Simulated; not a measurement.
# Which phonons couple to the electrons of Al

Aluminum (Al) in the cubic space group Fm3̄m; a = 4.039 Å. Computed with PBE: phonons by linear response on 6 × 6 × 6 wavevectors.

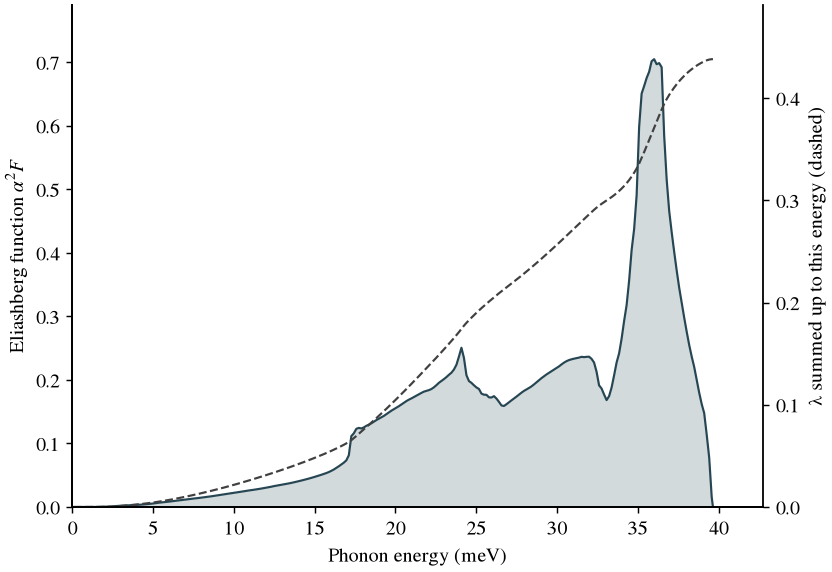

α²F counts the phonons at each energy, weighted by how strongly they scatter electrons at the Fermi level; λ is twice the integral of α²F(ω)/ω. The dashed line ends at λ = 0.44. Half of it comes from phonons under 27.2 meV, although α²F peaks at 36.0 meV: each phonon counts with one over its energy. The logarithmic mean of the phonon energies, weighted by the coupling, is 24.4 meV. With μ* = 0.1 for the Coulomb repulsion the Allen–Dynes formula turns these numbers into a superconducting transition near 2 K, an estimate that depends strongly on λ and μ*. The measured transition lies at 1.18 K.

Measured cost: 2.8 min on 4 threads of Intel Xeon Platinum 8375C at 2.90GHz (Ice Lake), shared host (DFPT phonons and electron-phonon coupling, PBE, Al, 1 atom, k-mesh 12×12×12, cutoff 435.4 eV, q-mesh 6×6×6).
